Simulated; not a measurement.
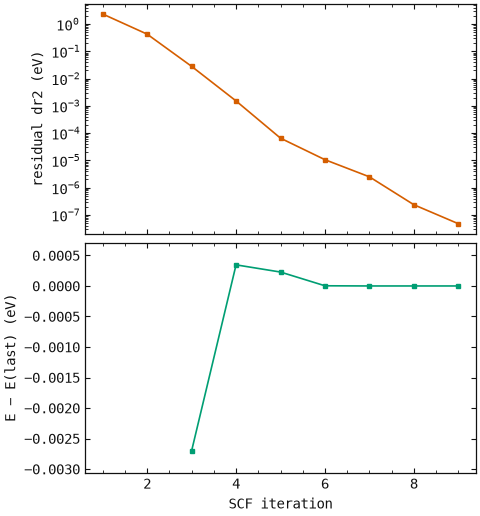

The plot shows the SCF iterations of a calculation: density residual dr2, Harris–Foulkes energy less its last value. The starting density is a sum of atomic densities corrected by a trained network. The first two energies lie far off the scale and aren't drawn.

Al₄Ru₄F (slab, 9 atoms in the cell), run with an electronic-structure code.

```
crystal:
  lattice:
    - [2.9764078238, 0.0, 0.0]
    - [0.0, 4.2092763115, 0.0]
    - [0.0, 0.0, 25.3139144673]
  atoms:
    - { symbol: Al, position: [0.0, 0.5, 0.3357837055] }
    - { symbol: Ru, position: [0.5, 0.0, 0.3357837055] }
    - { symbol: Al, position: [0.0, 0.0, 0.4189252583] }
    - { symbol: Ru, position: [0.5, 0.5, 0.4189252583] }
    - { symbol: Al, position: [0.0, 0.5, 0.5012355811] }
    - { symbol: Ru, position: [0.5, 0.0, 0.5010668876] }
    - { symbol: Al, position: [0.0, 0.0, 0.5842351081] }
    - { symbol: Ru, position: [0.5, 0.5, 0.5835054395] }
    - { symbol: F, position: [0.3333333333, 0.0, 0.6423393995] }
basis:
  ecutwfc: 420
  ecutrho_ratio: 2
kpoints:
  mp_grid: { grid: [10, 7, 1] }
hamiltonian:
  xc: pbesol
scf:
  occupations: { method: gaussian, width: 0.1 }
  max_iter: 50
output:
  forces: true
  eigenvalues: true
efield:
  axis: 3
  dipole_correction: true
  ramp_width: 0.04
```

Command:
```bash
dft run input.yaml --threads 2 --pin off --max-ram 5120MiB --backend cpu --events-out ev --progress --plain --runs-dir out
```

Was self-consistency reached?

It converged, after 9 iterations. The residual falls at every step.

Read the residual at the first and at the last step drawn.

It starts near 2 and ends near 5 × 10⁻⁸ eV.

Is anything amiss with this input?

The input holds an odd setting (a density cutoff under four times that of the waves). The SCF closed; whether the result suffers can't be told from this run alone.

Time and hardware: the run behind this (9 atoms in its input) took 21 s on 2 threads of Arm Neoverse V1, with a peak memory of 0.58 GiB. The host was shared with other jobs. The program was a development build.
